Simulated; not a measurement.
# Ba on the Sr site in SrAl₂S₄: how the atoms around it move

Ba on the Sr site in SrAl₂S₄, a crystal with space group Cccm: charge state −1, in a supercell of 56 atoms whose total spin moment was set to 1 μB. The atoms were relaxed with PBEsol.

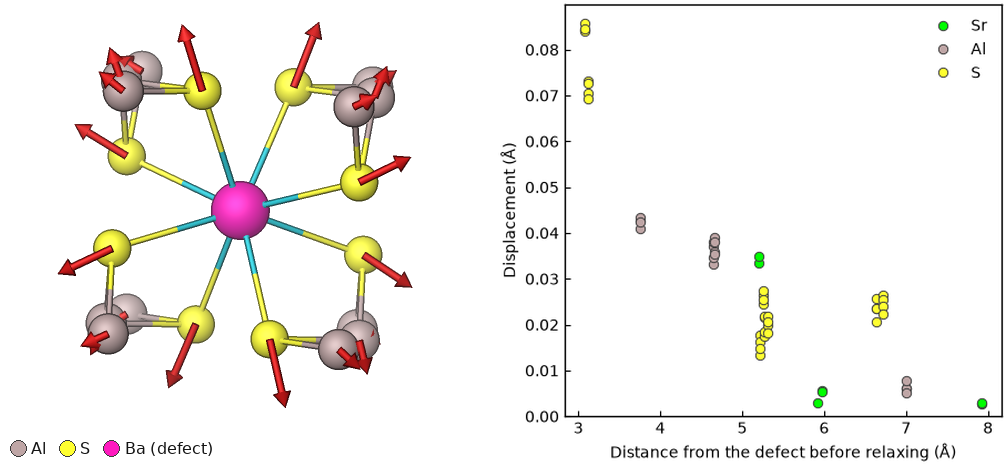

Left: the surroundings of the defect before relaxing, with arrows 18 times as long as the displacements. Right: how far each other atom moves.

The nearest neighbours of the Ba atom are eight S. Their distance from it grows from 3.09 to 3.16 Å on average. The largest displacement of another atom is 0.09 Å; beyond 5.9 Å, half the shortest distance between a defect and its periodic image, no atom moves by more than 0.03 Å.

Measured cost: 57 s on 4 threads of Arm Neoverse V2, shared host (relaxation of atoms, PBEsol, spin-polarised, BaSr7Al16S32, 56 atoms, charge -1, k-mesh 1×1×1, cutoff 420 eV).
